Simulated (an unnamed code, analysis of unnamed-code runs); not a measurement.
**The substitutional impurity Ag_Sr in SrO (Fm-3m) at charge 0**

How does the lattice of SrO (Fm-3m) respond to Ag_Sr at charge 0, and which states lie at the filling edge? The model is a cell of 64 host atoms with 1 Sr taken out and 1 Ag put in.

Main program and level: unnamed code; plane-wave PAW DFT, PBE; relaxation and single points of a defect supercell.

### 1. The structure

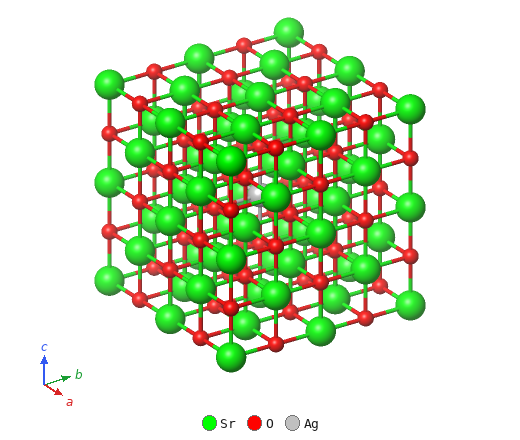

The starting structure, seen from a free direction (strontium green, oxygen red, silver light grey). Some periodic images of atoms are drawn too.

The cell holds 64 atoms: 31 Sr, 32 O and 1 Ag. Its edges and angles: a = 10.389 Å, b = 10.389 Å, c = 10.389 Å, α = 90.0°, β = 90.0°, γ = 90.0°. It derives from SrO (space group Fm-3m). Nearest the centre at fractional (0.500, 0.500, 0.500): Ag57 at 0.00 Å, O31 at 2.60 Å, O61 at 2.60 Å, O53 at 2.60 Å, O63 at 2.60 Å, O62 at 2.60 Å, O46 at 2.60 Å, Sr12 at 3.67 Å.

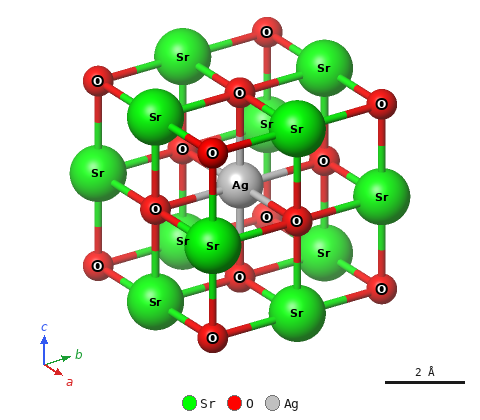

The atoms within 5 Å of the centre.

Screening for the image-charge correction: ε∞ = 3.79, ε0 = 20.96, from a response run on this crystal (DFPT, PBE) at that run's own cell.

The cell's shortest repeat is 10.4 Å.

Spin is on, and the cell's moment is fixed at 1 μB.

### 2. Relaxation, PBE

Each atom starts 0.05 Å or so off its site in a random direction: a symmetric start keeps its symmetry, and would miss off-centre moves and Jahn–Teller distortions. Forces are taken at the zone centre alone. The electron count is odd, so at least one spin is unpaired; this run locks the moment at 1 μB.

Contents of q0_M1.relax_smeared/input.yaml:

```yaml
crystal:
  lattice:
    - [10.38943967, 0.0, 0.0]
    - [0.0, 10.38943967, 0.0]
    - [0.0, 0.0, 10.38943967]
  atoms:
    - { symbol: Sr, position: [0.0, 0.0, 0.0] }
    - { symbol: Sr, position: [0.0, 0.25, 0.25] }
    - { symbol: Sr, position: [0.25, 0.0, 0.25] }
    - { symbol: Sr, position: [0.25, 0.25, 0.0] }
    - { symbol: O, position: [0.0, 0.0, 0.25] }
    - { symbol: O, position: [0.0, 0.25, 0.0] }
    - { symbol: O, position: [0.25, 0.0, 0.0] }
    - { symbol: O, position: [0.25, 0.25, 0.25] }
    - { symbol: Sr, position: [0.0, 0.0, 0.5] }
    - { symbol: Sr, position: [0.0, 0.25, 0.75] }
    - { symbol: Sr, position: [0.25, 0.0, 0.75] }
    - { symbol: Sr, position: [0.25, 0.25, 0.5] }
    - { symbol: O, position: [0.0, 0.0, 0.75] }
    - { symbol: O, position: [0.0, 0.25, 0.5] }
    - { symbol: O, position: [0.25, 0.0, 0.5] }
    - { symbol: O, position: [0.25, 0.25, 0.75] }
    - { symbol: Sr, position: [0.0, 0.5, 0.0] }
    - { symbol: Sr, position: [0.0, 0.75, 0.25] }
    - { symbol: Sr, position: [0.25, 0.5, 0.25] }
    - { symbol: Sr, position: [0.25, 0.75, 0.0] }
    - { symbol: O, position: [0.0, 0.5, 0.25] }
    - { symbol: O, position: [0.0, 0.75, 0.0] }
    - { symbol: O, position: [0.25, 0.5, 0.0] }
    - { symbol: O, position: [0.25, 0.75, 0.25] }
    - { symbol: Sr, position: [0.0, 0.5, 0.5] }
    - { symbol: Sr, position: [0.0, 0.75, 0.75] }
    - { symbol: Sr, position: [0.25, 0.5, 0.75] }
    - { symbol: Sr, position: [0.25, 0.75, 0.5] }
    - { symbol: O, position: [0.0, 0.5, 0.75] }
    - { symbol: O, position: [0.0, 0.75, 0.5] }
    - { symbol: O, position: [0.25, 0.5, 0.5] }
    - { symbol: O, position: [0.25, 0.75, 0.75] }
    - { symbol: Sr, position: [0.5, 0.0, 0.0] }
    - { symbol: Sr, position: [0.5, 0.25, 0.25] }
    - { symbol: Sr, position: [0.75, 0.0, 0.25] }
    - { symbol: Sr, position: [0.75, 0.25, 0.0] }
    - { symbol: O, position: [0.5, 0.0, 0.25] }
    - { symbol: O, position: [0.5, 0.25, 0.0] }
    - { symbol: O, position: [0.75, 0.0, 0.0] }
    - { symbol: O, position: [0.75, 0.25, 0.25] }
    - { symbol: Sr, position: [0.5, 0.0, 0.5] }
    - { symbol: Sr, position: [0.5, 0.25, 0.75] }
    - { symbol: Sr, position: [0.75, 0.0, 0.75] }
    - { symbol: Sr, position: [0.75, 0.25, 0.5] }
    - { symbol: O, position: [0.5, 0.0, 0.75] }
    - { symbol: O, position: [0.5, 0.25, 0.5] }
    - { symbol: O, position: [0.75, 0.0, 0.5] }
    - { symbol: O, position: [0.75, 0.25, 0.75] }
    - { symbol: Sr, position: [0.5, 0.5, 0.0] }
    - { symbol: Sr, position: [0.5, 0.75, 0.25] }
    - { symbol: Sr, position: [0.75, 0.5, 0.25] }
    - { symbol: Sr, position: [0.75, 0.75, 0.0] }
    - { symbol: O, position: [0.5, 0.5, 0.25] }
    - { symbol: O, position: [0.5, 0.75, 0.0] }
    - { symbol: O, position: [0.75, 0.5, 0.0] }
    - { symbol: O, position: [0.75, 0.75, 0.25] }
    - { symbol: Ag, position: [0.5, 0.5, 0.5] }
    - { symbol: Sr, position: [0.5, 0.75, 0.75] }
    - { symbol: Sr, position: [0.75, 0.5, 0.75] }
    - { symbol: Sr, position: [0.75, 0.75, 0.5] }
    - { symbol: O, position: [0.5, 0.5, 0.75] }
    - { symbol: O, position: [0.5, 0.75, 0.5] }
    - { symbol: O, position: [0.75, 0.5, 0.5] }
    - { symbol: O, position: [0.75, 0.75, 0.75] }
  host:
    repeats: [2, 2, 2]
    atoms:
      - { symbol: Sr, position: [0.0, 0.0, 0.0] }
      - { symbol: Sr, position: [0.0, 0.5, 0.5] }
      # ... 6 more atoms of the perfect host
basis:
  ecutwfc: 420
  xc_grid: 2
hamiltonian:
  xc: pbe
kpoints:
  mp_grid: { grid: [1, 1, 1] }
magnetization:
  spin_polarized: true
  initial_magnetization: 1
  spin_locking: { lock_magnetization: hard }
scf:
  occupations: { method: fermi_dirac, width: 0.01 }
  max_iter: 60
output:
  forces: true
  charged_corrections:
    epsilon: 3.79
    static_epsilon: 20.96
    defect_position: [0.5, 0.5, 0.5]
relax:
  f_tol: 0.01
  max_steps: 80
  random_displacement: { amplitude: 0.05, seed: 149 }
checkpoint:
  write: "../q0_M1.relax_smeared.run"
  compress: false
  write_wavefunctions: true
  write_every: 100000
```

Run with:

```
> dft run input.yaml --threads 4 --pin off --max-ram 14131MiB --backend cpu --events-out ev --progress --plain --runs-dir out
```

Numbers of over 12 decimals in the logs are rounded to 6 here.

What it wrote:

```text
[... repeated set-up lines and file paths are left out, and long positions are rounded to six places ...]
Engine: dft, aarch64-unknown-linux-gnu
Pseudopotentials: kind: paw
Pseudopotential: Sr, paw, valence charge 10, recommended cutoff 420 eV (normal), Sr.paw
Pseudopotential: O, paw, valence charge 6, recommended cutoff 420 eV (normal), O.paw
Pseudopotential: Ag, paw, valence charge 19, recommended cutoff 420 eV (normal), Ag.paw
Functional definition: PBE
  parameter kappa = 0.804
  parameter beta = 0.066725
  exchange = pbe_x(kappa = kappa, mu = beta*pi^2/3)
  correlation = pbe_c(beta = beta)
Crystal: 64 atoms, lattice volume = 1121.441 Å³
Basis set: ecut = 420 eV, 21975 PW (Γ), exchange–correlation on 144×144×144 points (8 copies of the dense FFT grid, shifted against one another)
Bands: 325, of which v1, the nominal top of the filled ones, is band 261 counted from 1 (260 counted from 0)
Symmetry: 1 space group operations
k-points: 1
Non-local potential: Sr, projectors of the file, l = 0: 3, l = 1: 2, l = 2: 2
Non-local potential: O, projectors of the file, l = 0: 2, l = 1: 2, l = 2: 1
Non-local potential: Ag, projectors of the file, l = 0: 3, l = 1: 2, l = 2: 2, l = 3: 1
PAW form: soft (Blöchl's): semilocal exchange-correlation on the pseudo side does not see the compensation charge
PAW one-centre angular grid: Sr, 110 points (default); XC on 64 Gauss nodes
PAW one-centre angular grid: O, 110 points (default); XC on 64 Gauss nodes
PAW one-centre angular grid: Ag, 590 points (default); XC on 64 Gauss nodes
Initial density: superposition of atomic densities (chi_scale 0.1, normalization cell, long waves kept (reshape's long-wave potential 0.42 eV rms))
Starting moments: Σ|m| = 1 μB on 64 of 64 sites
Initial wavefunctions: pseudopotential atomic-orbital guess
Functional: x = pbe(κ = 0.804, μ = 0.219515), c = pbe(β = 0.066725)
SCF iter   1: F=—  HF=-135748.253879 eV  |F-HF|=—  |Δ(HF+E_count)|=         —  Δρ=8.64e-2 (↑8.64e-2 ↓8.58e-2)  dr2=8.92e2  dr2_m=8.92e-3  M=1.000 μB ∫|m|=1.011 μB  β_m=0.30  ethr=3.10e-3  ⟨swp⟩=9.0  Hψ=3208  notcnv=0  defer=52
preconditioner: auto → Kerker (q_TF=auto, 2.401 Å⁻¹)  [metal: Δε(μ)=0.014 eV  Ē_g=14.323 eV  σ=0.010 eV  W_gap=0.33  n_scr=250 (ndim 8)  ℏωp=23.5 eV  f_vac=0.000  D(μ)=44.60/eV (n_scr^D=364)]
spin=Collinear: Kerker preconditioning applied to the charge; magnetization (m = ρ↑ − ρ↓) channel mixes plain (no charge-response kernel on spin).
SCF iter   2: F=—  HF=-135716.630921 eV  |F-HF|=—  |Δ(HF+E_count)|=    3.16e1  Δρ=3.59e-2 (↑3.30e-2 ↓3.59e-2)  dr2=5.14e1  dr2_m=3.36e-1  M=1.000 μB ∫|m|=1.049 μB  β_m=0.28  ethr=3.10e-3  ⟨swp⟩=4.0  Hψ=1514  notcnv=0  defer=108
SCF iter   3: F=—  HF=-135708.145113 eV  |F-HF|=—  |Δ(HF+E_count)|=    8.49e0  Δρ=2.18e-2 (↑2.07e-2 ↓2.18e-2)  dr2=2.11e1  dr2_m=1.38e-1  M=1.000 μB ∫|m|=1.052 μB  β_m=0.46  ethr=3.10e-3  ⟨swp⟩=3.0  Hψ=1280  notcnv=0  defer=118
SCF iter   4: F=—  HF=-135706.896246 eV  |F-HF|=—  |Δ(HF+E_count)|=    1.25e0  Δρ=2.55e-2 (↑1.37e-2 ↓2.55e-2)  dr2=2.35e1  dr2_m=5.29e-1  M=1.000 μB ∫|m|=1.161 μB  β_m=0.38  ethr=3.10e-3  ⟨swp⟩=4.0  Hψ=1306  notcnv=0  defer=120
SCF iter   5: F=—  HF=-135704.418660 eV  |F-HF|=—  |Δ(HF+E_count)|=    2.48e0  Δρ=1.04e-2 (↑5.16e-3 ↓1.04e-2)  dr2=2.17e0  dr2_m=2.13e-1  M=1.000 μB ∫|m|=1.135 μB  β_m=0.44  ethr=3.10e-3  ⟨swp⟩=3.0  Hψ=1069  notcnv=0  defer=120
SCF iter   6: F=—  HF=-135704.663108 eV  |F-HF|=—  |Δ(HF+E_count)|=   2.44e-1  Δρ=1.02e-2 (↑4.19e-3 ↓1.02e-2)  dr2=1.92e0  dr2_m=1.72e-1  M=1.000 μB ∫|m|=1.146 μB  β_m=0.42  ethr=4.17e-4  ⟨swp⟩=2.5  Hψ=1118  notcnv=0  defer=120
SCF iter   7: F=—  HF=-135704.655051 eV  |F-HF|=—  |Δ(HF+E_count)|=   8.06e-3  Δρ=6.02e-3 (↑2.03e-3 ↓6.02e-3)  dr2=6.55e-1  dr2_m=7.27e-2  M=1.000 μB ∫|m|=1.146 μB  β_m=0.42  ethr=3.68e-4  ⟨swp⟩=2.5  Hψ=740  notcnv=0  defer=120
SCF iter   8: F=—  HF=-135704.729596 eV  |F-HF|=—  |Δ(HF+E_count)|=   7.45e-2  Δρ=4.43e-3 (↑1.02e-3 ↓4.43e-3)  dr2=1.99e-1  dr2_m=5.15e-2  M=1.000 μB ∫|m|=1.141 μB  β_m=0.45  ethr=1.26e-4  ⟨swp⟩=3.5  Hψ=860  notcnv=0  defer=120
SCF iter   9: F=—  HF=-135704.761064 eV  |F-HF|=—  |Δ(HF+E_count)|=   3.15e-2  Δρ=4.90e-3 (↑7.43e-4 ↓4.90e-3)  dr2=2.87e-1  dr2_m=5.88e-2  M=1.000 μB ∫|m|=1.154 μB  β_m=0.41  ethr=3.83e-5  ⟨swp⟩=3.0  Hψ=899  notcnv=0  defer=120
SCF iter  10: F=—  HF=-135704.764659 eV  |F-HF|=—  |Δ(HF+E_count)|=   3.59e-3  Δρ=3.04e-3 (↑5.99e-4 ↓3.04e-3)  dr2=1.27e-1  dr2_m=2.23e-2  M=1.000 μB ∫|m|=1.151 μB  β_m=0.36  ethr=3.83e-5  ⟨swp⟩=3.0  Hψ=742  notcnv=0  defer=120
SCF iter  11: F=—  HF=-135704.764574 eV  |F-HF|=—  |Δ(HF+E_count)|=   8.51e-5  Δρ=1.17e-3 (↑3.00e-4 ↓1.17e-3)  dr2=1.80e-2  dr2_m=3.35e-3  M=1.000 μB ∫|m|=1.147 μB  β_m=0.38  ethr=2.43e-5  ⟨swp⟩=4.0  Hψ=638  notcnv=0  defer=120
SCF iter  12: F=—  HF=-135704.765617 eV  |F-HF|=—  |Δ(HF+E_count)|=   1.04e-3  Δρ=3.90e-4 (↑1.77e-4 ↓3.90e-4)  dr2=1.91e-3  dr2_m=4.36e-4  M=1.000 μB ∫|m|=1.148 μB  β_m=0.49  ethr=3.45e-6  ⟨swp⟩=2.0  Hψ=747  notcnv=0  defer=120
SCF iter  13: F=—  HF=-135704.768588 eV  |F-HF|=—  |Δ(HF+E_count)|=   2.97e-3  Δρ=2.47e-4 (↑1.26e-4 ↓2.47e-4)  dr2=1.13e-3  dr2_m=1.06e-4  M=1.000 μB ∫|m|=1.149 μB  β_m=0.43  ethr=3.67e-7  ⟨swp⟩=2.0  Hψ=1073  notcnv=0  defer=120
[...]
SCF iter  22: F=-135704.768657 eV  HF=-135704.768657 eV  |F-HF|=8.73e-11  |Δ(HF+E_count)|=   5.97e-9  Δρ=6.18e-7 (↑4.02e-7 ↓6.18e-7)  dr2=6.69e-9  dr2_m=1.20e-9  M=1.000 μB ∫|m|=1.150 μB  ethr=1.82e-11  ⟨swp⟩=2.0  Hψ=1011  notcnv=0
SCF 1 converged in 22 iterations: F = -135704.768657 eV  dr2 = 6.69e-9
  greatest PAW one-centre occupation: 1.000 electrons in one spin orbital (limit 2), on the Ag atom at site 56 (counted from 0), in its partial waves of l = 0
relax step   1: F+E_penalty+E_count = -135704.76865719 eV  Δ(F+E_penalty+E_count) = +0.000e0 eV  max|allowed force component| = 6.440e-1 eV/Å  Δτ_max = 0.0000 Å  (22 SCF iters, dr2 threshold 2.50e-6 eV, accepted)
[...]
relax step   2: F+E_penalty+E_count = -135704.44424172 eV  Δ(F+E_penalty+E_count) = +3.244e-1 eV  max|allowed force component| = 9.766e-1 eV/Å  Δτ_max = 0.1948 Å  (26 SCF iters, dr2 threshold 2.59e-5 eV, rejected (line search))
relax step   3: F+E_penalty+E_count = -135705.30528860 eV  Δ(F+E_penalty+E_count) = -5.366e-1 eV  max|allowed force component| = 1.843e-1 eV/Å  Δτ_max = 0.0949 Å  (19 SCF iters, accepted)
relax step   4: F+E_penalty+E_count = -135705.35441107 eV  Δ(F+E_penalty+E_count) = -4.912e-2 eV  max|allowed force component| = 1.396e-1 eV/Å  Δτ_max = 0.0318 Å  (18 SCF iters, dr2 threshold 2.12e-6 eV, accepted)
relax step   5: F+E_penalty+E_count = -135705.38856734 eV  Δ(F+E_penalty+E_count) = -3.416e-2 eV  max|allowed force component| = 8.173e-2 eV/Å  Δτ_max = 0.0572 Å  (12 SCF iters, dr2 threshold 1.60e-6 eV, accepted)
relax step   6: F+E_penalty+E_count = -135705.39602658 eV  Δ(F+E_penalty+E_count) = -7.459e-3 eV  max|allowed force component| = 2.358e-2 eV/Å  Δτ_max = 0.0748 Å  (15 SCF iters, dr2 threshold 2.29e-6 eV, accepted)
[...]
relax step   7: F+E_penalty+E_count = -135705.39657177 eV  Δ(F+E_penalty+E_count) = -5.452e-4 eV  max|allowed force component| = 9.802e-3 eV/Å  Δτ_max = 0.0105 Å  (10 SCF iters, accepted)
NSCF: frozen V_eff on 1 k-points
the band table was solved once a step of the walk had ended and its energy, with any forces and stress, was formed, with the checks that follow a solve (3022 applications of the Hamiltonian). They found nothing against the state; [...]
SCF converged after 10 iterations
Stability checked in part: among states of this total moment the steps that led to this state did not find it unstable. No probe was made; neither looks for a lower state of another moment (fixed_total_moment; see scf.lower_state_search)
Magnetization: 1.0000 μB (261.0000 up, 260.0000 down)
Absolute magnetization: 1.1541 μB (∫|ρ↑−ρ↓|, with the PAW one-centre terms)
Spin contamination: 0.0006 ħ² per cell (⟨S²⟩ above its minimum at these occupations)
Per-site moments (μB) at R_I (Å): [(-0.000469384, 1.067731), (-0.000706925, 1.065805), (-0.000707112, 1.065813), [... 61 left out ...]
Free energy (F): -135705.396572 eV
Harris-Foulkes:  -135705.396572 eV  (|F-HF|=9.28e-9)
Internal energy: -135705.377214 eV  (E = F + TS)
E sigma→0 (E₀):  -135705.386893 eV
Entropy (-TS):   -0.019358 eV (-0.302 meV/atom)
Fermi energy:    7.633099 (↑ 9.143200, ↓ 7.633099) eV
--- Per-component energies (eV) ---
  E_band       = -2346.465154
  E_kinetic    = 13794.935321
  E_local      = -31162.748214  (includes V_loc(G=0)·N_el)
  E_nonlocal   = 7885.719300
  E_hartree    = 9143.277449
  E_xc         = -7978.381216
  E_vxc        = -8347.877201  (∫ρ·V_xc dr)
  E_paw        = -92484.020148  (= ΣΔE_a)
  E_vpaw       = -2803.125565  (= ΣTr[D̂ρ^β])
  E_aug_tail   = 0.076516  (compensation charges beyond the density's cutoff)
  E_ewald      = -34904.236220
  E_smearing   = -0.019358  (= −TS)
  E_closure    = 0.000000  (closes the sum)
  Σ components = -135705.396572   (vs F -135705.396572, Δ=0.00e0)
--- Forces (eV/Å), atoms counted from 1 ---
  atom   1  Sr     0.00041212    -0.00028640     0.00078392
  atom   2  Sr    -0.00158973    -0.00083777    -0.00112947
  [... 9 atoms left out ...]
  atom  12  Sr    -0.00066249    -0.00268266     0.00546710
  [... 18 atoms left out ...]
  atom  31  O      0.00371375    -0.00234012    -0.00361308
  [... 2 atoms left out ...]
  atom  34  Sr     0.00453252    -0.00358980    -0.00092998
  [... 7 atoms left out ...]
  atom  42  Sr    -0.00160699    -0.00071520     0.00309493
  [... 3 atoms left out ...]
  atom  46  O     -0.00540103     0.00148589    -0.00279783
  [... 6 atoms left out ...]
  atom  53  O     -0.00980213    -0.00316542     0.00395210
  [... 3 atoms left out ...]
  atom  57  Ag     0.00113887    -0.00162704    -0.00069082
  [... 3 atoms left out ...]
  atom  61  O     -0.00484076     0.00136162     0.00110886
  atom  62  O     -0.00362288     0.00098860     0.00146987
  atom  63  O      0.00366197    -0.00011179     0.00079383
  [... 1 atom left out ...]
  max |Σ_I F_I| component: 5.73e-5 eV/Å
--- Band table (eV) ---
  k-point 0 ↑: bands = ["-81.6660", "-45.1884", "-45.1875", "-45.1872", [... 317 left out ...] "15.2719", "15.2720", "15.5146", "15.5154"]
  k-point 0 ↓: bands = ["-81.6583", "-45.1810", "-45.1794", "-45.1793", [... 317 left out ...] "15.2779", "15.2780", "15.5125", "15.5134"]
--- Relaxed structure (7 steps of the walk, 6 accepted, 0 SCFs on fresh bases) ---
  F+E_penalty+E_count = -135705.39657177 eV   max|allowed force component| = 9.802e-3 eV/Å
  atoms:
    - { symbol: Sr, position: [0.000481, 6.156670178797678e-5, 0.000881] }
    - { symbol: Sr, position: [0.000451, 0.251277, 0.252091] }
    [... 9 atoms left out ...]
    - { symbol: Sr, position: [0.255704, 0.255323, 0.500829] }
    [... 18 atoms left out ...]
    - { symbol: O, position: [0.237570, 0.499991, 0.500826] }
    [... 2 atoms left out ...]
    - { symbol: Sr, position: [0.500457, 0.255334, 0.256095] }
    [... 7 atoms left out ...]
    - { symbol: Sr, position: [0.500519, 0.254488, 0.745658] }
    [... 3 atoms left out ...]
    - { symbol: O, position: [0.500449, 0.237297, 0.500817] }
    [... 6 atoms left out ...]
    - { symbol: O, position: [0.500543, 0.500023, 0.237973] }
    [... 3 atoms left out ...]
    - { symbol: Ag, position: [0.505096, 0.504445, 0.505422] }
    [... 3 atoms left out ...]
    - { symbol: O, position: [0.500461, 0.499948, 0.760662] }
    - { symbol: O, position: [0.500431, 0.759906, 0.500753] }
    - { symbol: O, position: [0.760147, 0.499952, 0.500770] }
    [... 1 atom left out ...]
```

Run time: 2.7 min. Hardware: 4 threads of Arm Neoverse V2, shared host; peak memory 2.3 GiB; 11 min of CPU time.

The steps of the relaxation:

```
step  energy less that of the first step (eV)  largest force component (eV/Å)
   1                                   0.0000                          0.6440
   2                                   0.3244                          0.9766
   3                                  -0.5366                          0.1843
   4                                  -0.5858                          0.1396
   5                                  -0.6199                          0.0817
   6                                  -0.6274                          0.0236
   7                                  -0.6279                          0.0098
```

Relaxation step 2 was tried and not accepted.

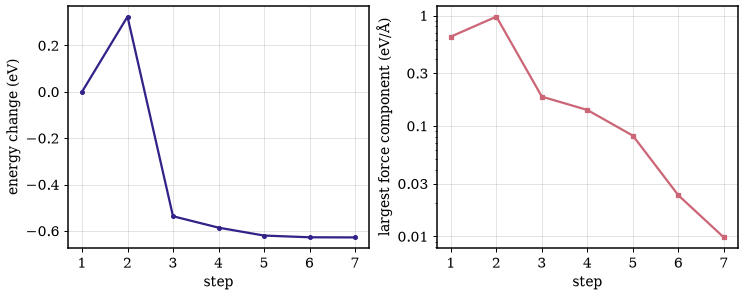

Energy and largest force along the relaxation.

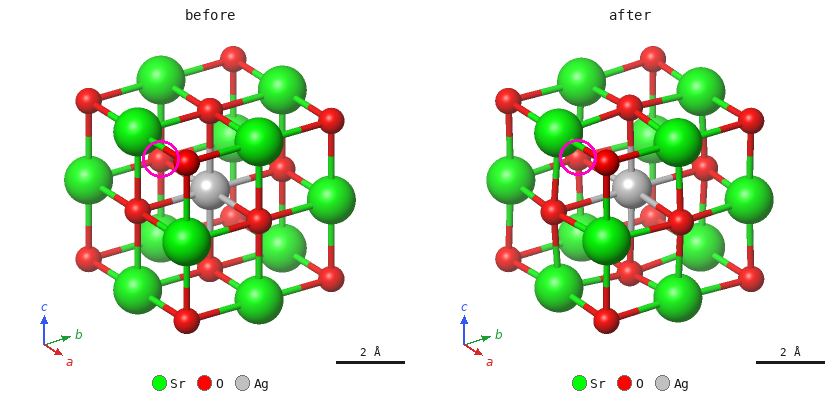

Before and after: the atoms that start within 5 Å of the centre. O31, which moves most, is ringed if it is among them.

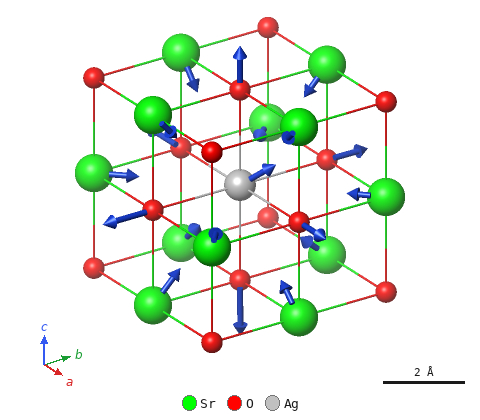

Displacements in the relaxation from the typed sites near the centre, exaggerated, the mean shift taken out; the longest in the cell stands for 0.13 Å.

The atoms that moved most (Å, from the sites as typed, ahead of the random displacement, the mean shift of all atoms taken out):

```csv
atom,dx,dy,dz,length
O31,-0.134,0.000,0.000,0.134
O53,0.001,0.000,-0.133,0.133
O46,0.000,-0.132,0.000,0.132
O62,0.000,0.103,-0.001,0.103
O61,0.000,0.000,0.102,0.102
O63,0.101,0.000,-0.001,0.101
Ag57,0.049,0.046,0.048,0.082
Sr19,0.055,0.001,0.055,0.078
```

The largest force component ends at 0.0098 eV/Å, within the tolerance of 0.01 eV/Å. The energy fell by 0.63 eV, counted from the randomly displaced start.

Neighbours of Ag57 at the end:

```csv
atom,distance (Å)
O63,2.651
O61,2.653
O62,2.655
O46,2.776
O53,2.779
O31,2.780
Sr59,3.543
Sr60,3.544
Sr58,3.544
Sr44,3.602
Sr42,3.602
Sr51,3.603
```

[end of part 1 of 2]

[Logs are printed without paths, hosts, clocks, repeated set-up lines and the standing remarks that a program may print on its own settings, such as how far it seeks lower states.]

[Hosts, paths, dates, database ids (printed as entryN), source tags and the programs' standing remarks are cut or masked in the printed files.]

[A defect's name tells the site on which it was built; relaxed atoms can leave that site.]

[For some hosts the program warned that the k-mesh of the response run may be too coarse for force constants and the static dielectric constant; such warnings are not shown here.]
